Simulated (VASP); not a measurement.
# SnPHO3: interstitial B from one void to a neighbouring one, part 2 of 6

How hard is this move in SnPHO3: interstitial B from one void to a neighbouring one? Both ends are relaxed first, then a band of images between them. The start is a cell from a database of measured crystal structures.

VASP 6.6.1, plane waves and PAW; the level of theory is named at each step.

So far. Step 2 (Relax the host again, on a new basis): The run ended after 14 ionic steps, 0.002 eV below its first step, once forces and stress met EDIFFG = -0.03.

## 3. Relax the start

This step: PBE; plane waves and PAW (Sn, P, O, H, B) (VASP 6.6.1).

System of this step: Sn4BP4H4O12. The cell holds 25 atoms: 4 Sn, 4 P, 12 O, 4 H and 1 B. Cell: a = 7.381 Å, b = 7.381 Å, c = 9.619 Å, α = 103.8°, β = 103.8°, γ = 121.1°. It derives from SnPHO3. Nearest the centre at fractional (-0.042, 0.958, 0.417): B25 at 1.30 Å, Sn4 at 2.21 Å, H21 at 2.25 Å, O18 at 2.56 Å, Sn1 at 2.73 Å, H24 at 3.23 Å, H23 at 3.35 Å, O20 at 3.46 Å. The cell carries charge −1.

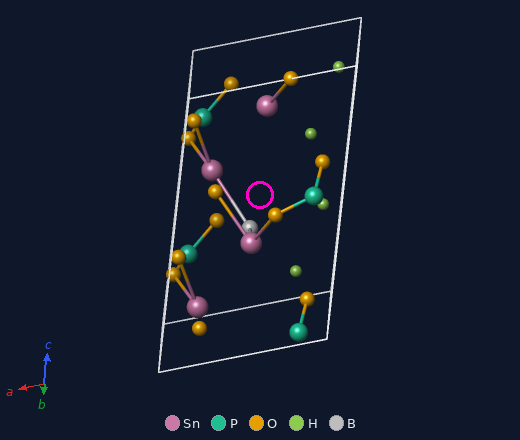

The cell of this step (tin pink, phosphorus teal, oxygen orange, hydrogen green, boron light grey). A ring marks the centre wherever it is empty. Bonds to atoms that aren't drawn are left out.

A path needs two true minima; the start is relaxed with symmetry off.

This cell carries charge -1, set by NELECT and balanced by a uniform background.

INCAR

```
SYSTEM = Sn4BP4H4O12
PREC = Normal
ENCUT = 400
EDIFF = 1E-05
NELM = 120
ISMEAR = 0
SIGMA = 0.05
LREAL = Auto
ALGO = Fast
GGA = PE
NELECT = 116
NBANDS = 75
LORBIT = 11
LWAVE = .FALSE.
LCHARG = .FALSE.
KPAR = 3
LASPH = .TRUE.
IBRION = 2
NSW = 60
ISIF = 2
EDIFFG = -0.05
POTIM = 0.4
MAXMIX = 40
ISYM = 0
```

POSCAR

```
Sn4BP4H4O12
1.0
    3.6294369198     -6.4264873736      0.0592657752
    3.6294369198      6.4264873736      0.0592657752
   -4.7989262640      0.0000000000      8.3366352780
Sn P O H B
4 4 12 4 1
Direct
    0.9812227878      0.2665526473      0.2974083183
    0.9767742667      0.2623647280      0.7977478552
    0.2620145753      0.9810501994      0.0475236992
    0.2654293192      0.9827448875      0.5479243401
    0.3515587178      0.6311692468      0.1911845057
    0.3551862446      0.6354273889      0.6915834558
    0.6324692123      0.3515512749      0.4423514787
    0.6330064139      0.3569161715      0.9447051681
    0.2005307343      0.5854053827      0.2872875963
    0.2041229176      0.5955412846      0.7881306553
    0.6029376636      0.2087234371      0.0366181093
    0.6016312523      0.2128903852      0.5390943884
    0.4292307467      0.8494103183      0.1634513097
    0.4289400012      0.8504289138      0.6614052846
    0.8542337487      0.4259849889      0.4128025832
    0.8525244513      0.4273266205      0.9118263328
    0.2391065290      0.4125988302      0.0426174235
    0.2342085835      0.4072044559      0.5407178820
    0.4145916815      0.2405372677      0.2940172059
    0.4104824348      0.2358772957      0.7911326347
    0.5658600694      0.6878521924      0.2877813570
    0.5636135243      0.6853778189      0.7890514808
    0.6856936042      0.5669141565      0.0361900044
    0.6871445746      0.5698126593      0.5394008245
   -0.0029854956      0.9160222441      0.2923005027
```

KPOINTS

```
Automatic mesh
0
Gamma
2 2 2
0 0 0
```

The projector-augmented-wave data sets are Sn, P, O, H and B (PBE family, release 64).

Launch:

```bash
> mpirun -np 3 vasp_std
```

What it wrote:

```text
[banner, memory and clock lines left out]
running    3 mpi-ranks, on    1 nodes
[...]
LDA part: xc-table for (Slater+PW92), standard interpolation
 POSCAR, INCAR and KPOINTS ok, starting setup
[...]
entering main loop
       N       E                     dE             d eps       ncg     rms          rms(c)
DAV:   1     0.684138047396E+03    0.68414E+03   -0.48245E+04  1224   0.111E+03
DAV:   2    -0.900814580843E+02   -0.77422E+03   -0.74733E+03  1471   0.276E+02
DAV:   3    -0.162662315356E+03   -0.72581E+02   -0.71800E+02  1424   0.916E+01
DAV:   4    -0.164436241303E+03   -0.17739E+01   -0.17658E+01  1504   0.140E+01
DAV:   5    -0.164494652256E+03   -0.58411E-01   -0.58363E-01  1520   0.229E+00BRMIX: very serious problems
 the old and the new charge density differ
 old charge density:   115.00000 new  115.99999
BRMIX: very serious problems
 the old and the new charge density differ
 old charge density:   115.00000 new  115.99999
BRMIX: very serious problems
 the old and the new charge density differ
 old charge density:   115.00000 new  115.99999
    0.417E+01
RMM:   6    -0.144026797834E+03    0.20468E+02   -0.80207E+01  1200   0.279E+01    0.202E+01
RMM:   7    -0.144504416779E+03   -0.47762E+00   -0.12090E+01  1237   0.940E+00    0.826E+00
RMM:   8    -0.144288106003E+03    0.21631E+00   -0.12331E+00  1207   0.410E+00    0.180E+00
RMM:   9    -0.144323580001E+03   -0.35474E-01   -0.39222E-01  1292   0.195E+00    0.577E-01
[...]
RMM:  13    -0.144336037145E+03   -0.70151E-04   -0.89225E-04  1345   0.891E-02    0.353E-02
RMM:  14    -0.144336074849E+03   -0.37703E-04   -0.20919E-04  1285   0.435E-02    0.264E-02
RMM:  15    -0.144336069475E+03    0.53734E-05   -0.49838E-05   949   0.198E-02
   1 F= -.14433607E+03 E0= -.14432926E+03  d E =-.144336E+03
[... from here on, the cycles between the ionic steps are left out ...]
   2 F= -.14412915E+03 E0= -.14412166E+03  d E =0.206921E+00
   6 F= -.14482075E+03 E0= -.14481390E+03  d E =-.424459E-01
  11 F= -.14493914E+03 E0= -.14493492E+03  d E =-.494478E-01
  16 F= -.14508079E+03 E0= -.14508052E+03  d E =-.285252E-01
  21 F= -.14517773E+03 E0= -.14517768E+03  d E =-.459233E-01
  26 F= -.14524048E+03 E0= -.14524044E+03  d E =-.184000E-01
  31 F= -.14528722E+03 E0= -.14528719E+03  d E =-.284424E-01
  36 F= -.14532873E+03 E0= -.14532871E+03  d E =-.216674E-01
  41 F= -.14535712E+03 E0= -.14535711E+03  d E =-.907439E-02
  46 F= -.14538102E+03 E0= -.14538101E+03  d E =-.612138E-02
  51 F= -.14539768E+03 E0= -.14539768E+03  d E =-.431885E-02
  56 F= -.14540878E+03 E0= -.14540878E+03  d E =-.351976E-02
  59 F= -.14541529E+03 E0= -.14541529E+03  d E =-.264876E-02
  60 F= -.14541549E+03 E0= -.14541549E+03  d E =-.284416E-02
[...]
```

Elapsed: 21 min, on 3 MPI ranks of Intel Xeon Platinum 8259CL at 2.50GHz (Skylake/Cascade Lake), shared host; peak memory 1.1 GiB.

Parts of OUTCAR (step 3):

```text
 ion  position               nearest neighbor table
   1  0.981  0.267  0.297-   9 2.10  15 2.12  18 2.19  25 2.64   5 3.29
   2  0.977  0.262  0.798-  16 2.13  10 2.19  17 2.21   6 3.34
   3  0.262  0.981  0.048-  13 2.19  19 2.21  11 2.24   8 3.31
   4  0.265  0.983  0.548-  14 2.17  20 2.18  12 2.21  25 2.51   7 3.29
   5  0.352  0.631  0.191-  21 1.40  17 1.51  13 1.52   9 1.57   1 3.29
   6  0.355  0.635  0.692-  22 1.39  14 1.52  18 1.55  10 1.57   2 3.34
   7  0.632  0.352  0.442-  24 1.44  12 1.51  19 1.51  15 1.56   4 3.29
   8  0.633  0.357  0.945-  23 1.38  11 1.53  20 1.54  16 1.56   3 3.31
   9  0.201  0.585  0.287-   5 1.57   1 2.10
  10  0.204  0.596  0.788-   6 1.57   2 2.19
  11  0.603  0.209  0.037-   8 1.53   3 2.24
  12  0.602  0.213  0.539-   7 1.51   4 2.21
  13  0.429  0.849  0.163-   5 1.52   3 2.19
  14  0.429  0.850  0.661-   6 1.52   4 2.17
  15  0.854  0.426  0.413-   7 1.56   1 2.12
[...]
24  0.687  0.570  0.539-   7 1.44
  25  0.997  0.916  0.292-   4 2.51   1 2.64

 k-point     1 :       0.0000    0.0000    0.0000
  band No.  band energies     occupation
    ...
     54       0.1345      2.00000
     55       0.3429      2.00000
     56       0.4540      2.00000
     57       1.1546      2.00000
     58       2.7742      2.00000
     59       3.4444      0.00000
     60       4.1877      0.00000
     61       4.7537      0.00000
     62       5.3440      0.00000
     63       5.4152      0.00000
    ...

  Total        1.5646015     -1.4054203     -0.8399635     -1.3662837      0.8399421      0.4835837
  in kB        6.3858308     -5.7361420     -3.4282626     -5.5764080      3.4281753      1.9737192
  external PRESSURE =      -0.9261913 kB  Pullay stress =       0.0000000 kB

 POSITION                                       TOTAL-FORCE (eV/Angst)
 -----------------------------------------------------------------------------------
      3.04307     -4.79720      2.62812         0.024153      0.009129      0.009619
      0.64640     -4.58139      6.74478         0.031070      0.043217     -0.038612
      3.61686      5.07306      0.88516         0.017691      0.018710     -0.014026
      2.00270      4.59044      4.50915        -0.014540      0.056390      0.032255
      2.63194      1.89486      1.68636        -0.037314     -0.042871     -0.046833
      0.28706      1.76903      5.79699        -0.151040     -0.040915      0.067845
      1.65507     -1.88131      3.82400         0.011096     -0.007127      0.024027
     -1.01988     -1.86095      7.81469         0.041592      0.015216      0.017857
      1.43708      2.45379      2.51065        -0.027332      0.000847      0.028858
     -0.90435      2.42114      6.51923         0.138721     -0.029043     -0.056191
      2.75179     -2.68950      0.19828         0.004924     -0.086265     -0.022647
      0.43021     -2.56232      4.49321         0.044776      0.002755      0.022418
      3.68797      2.99005      1.47796         0.002364      0.002531      0.032205
      1.43251      2.74660      5.49027         0.041174      0.023433     -0.052944
[...]
-----------------------------------------------------------------------------------
    total drift:                                0.004655      0.002074     -0.022161

  FREE ENERGIE OF THE ION-ELECTRON SYSTEM (eV)
  ---------------------------------------------------
  free  energy   TOTEN  =      -145.4154886607 eV

  energy  without entropy=     -145.4154886474  energy(sigma->0) =     -145.41548865

[... 15 further parts left out ...]
[key lines of the parts left out:]
E-fermi :   3.0768
```

Step by step (22 of 60):

| step | energy less that of the first step (eV) | largest force (eV/Å) |
| --- | --- | --- |
| 1 | 0.0000 | 2.3636 |
| 4 | -0.4250 | 0.6573 |
| 7 | -0.4978 | 0.5586 |
| 9 | -0.5536 | 0.6331 |
| 12 | -0.6390 | 0.4271 |
| 15 | -0.7162 | 0.7769 |
| 18 | -0.7768 | 0.3290 |
| 21 | -0.8417 | 1.1404 |
| 23 | -0.8671 | 0.5268 |
| 26 | -0.9044 | 0.3349 |
| 29 | -0.9387 | 0.3669 |
| 32 | -0.9608 | 0.3145 |
| 35 | -0.9931 | 0.2726 |
| 38 | -1.0063 | 0.2798 |
| 40 | -1.0120 | 0.5041 |
| 43 | -1.0376 | 0.1692 |
| 46 | -1.0449 | 0.2234 |
| 49 | -1.0548 | 0.1163 |
| 52 | -1.0636 | 0.2534 |
| 54 | -1.0692 | 0.2113 |
| 57 | -1.0757 | 0.1251 |
| 60 | -1.0794 | 0.1706 |

The atoms that moved most (Å):

| atom | dx | dy | dz | length |
| --- | --- | --- | --- | --- |
| Sn3 | -0.667 | 0.452 | 0.415 | 0.906 |
| H24 | 0.263 | -0.249 | 0.194 | 0.411 |
| O19 | 0.355 | 0.080 | 0.111 | 0.380 |
| O13 | -0.168 | 0.290 | 0.040 | 0.337 |
| P7 | 0.206 | -0.076 | 0.078 | 0.233 |
| Sn1 | -0.058 | -0.204 | 0.075 | 0.225 |
| O11 | -0.018 | -0.156 | -0.155 | 0.221 |
| O15 | 0.105 | -0.172 | 0.078 | 0.216 |

The relaxed structure:

```cif
data_structure
_symmetry_space_group_name_H-M 'P 1'
_symmetry_Int_Tables_number 1
_cell_length_a 7.3808
_cell_length_b 7.3808
_cell_length_c 9.6192
_cell_angle_alpha 103.790
_cell_angle_beta 103.790
_cell_angle_gamma 121.081
_cell_volume 392.55
loop_
_atom_site_label
_atom_site_type_symbol
_atom_site_fract_x
_atom_site_fract_y
_atom_site_fract_z
_atom_site_occupancy
Sn1 Sn 0.99503 0.24856 0.30641 1
Sn2 Sn 0.97456 0.26167 0.80026 1
Sn3 Sn 0.16847 0.95787 0.09817 1
Sn4 Sn 0.27043 0.98473 0.53196 1
P5 P 0.34427 0.63912 0.19529 1
P6 P 0.35697 0.63225 0.68833 1
P7 P 0.67268 0.37994 0.45121 1
P8 P 0.61954 0.32997 0.93064 1
O9 O 0.20246 0.58429 0.29557 1
O10 O 0.20038 0.57712 0.77647 1
O11 O 0.60039 0.18189 0.01822 1
O12 O 0.61107 0.21236 0.53312 1
O13 O 0.38681 0.85208 0.16848 1
O14 O 0.41315 0.84054 0.64966 1
O15 O 0.88812 0.43313 0.42187 1
O16 O 0.84264 0.43699 0.89728 1
O17 O 0.22837 0.41720 0.04186 1
O18 O 0.26541 0.40989 0.54297 1
O19 O 0.46555 0.30388 0.30647 1
O20 O 0.39599 0.21854 0.77496 1
H21 H 0.57175 0.70987 0.28061 1
H22 H 0.57861 0.70807 0.79186 1
H23 H 0.65758 0.53669 0.02815 1
H24 H 0.75766 0.60161 0.56191 1
B25 B 0.96165 0.88743 0.28252 1
```

The run used up its steps with a largest force of 0.17 eV/Å at its last finished step, so it is continued.

(Part 2 of 6 ends here.)

[Lines on the potential files, build, host, timing and source positions are cut from VASP's logs without a mark.]

[Logs are printed without paths, hosts, clocks, repeated set-up lines and the standing remarks that a program may print on its own settings, such as how far it seeks lower states.]

[Hosts, paths, dates, database ids (printed as entryN), source tags and the programs' standing remarks are cut or masked in the printed files.]

[Runs that stopped without an error message from VASP are left out.]
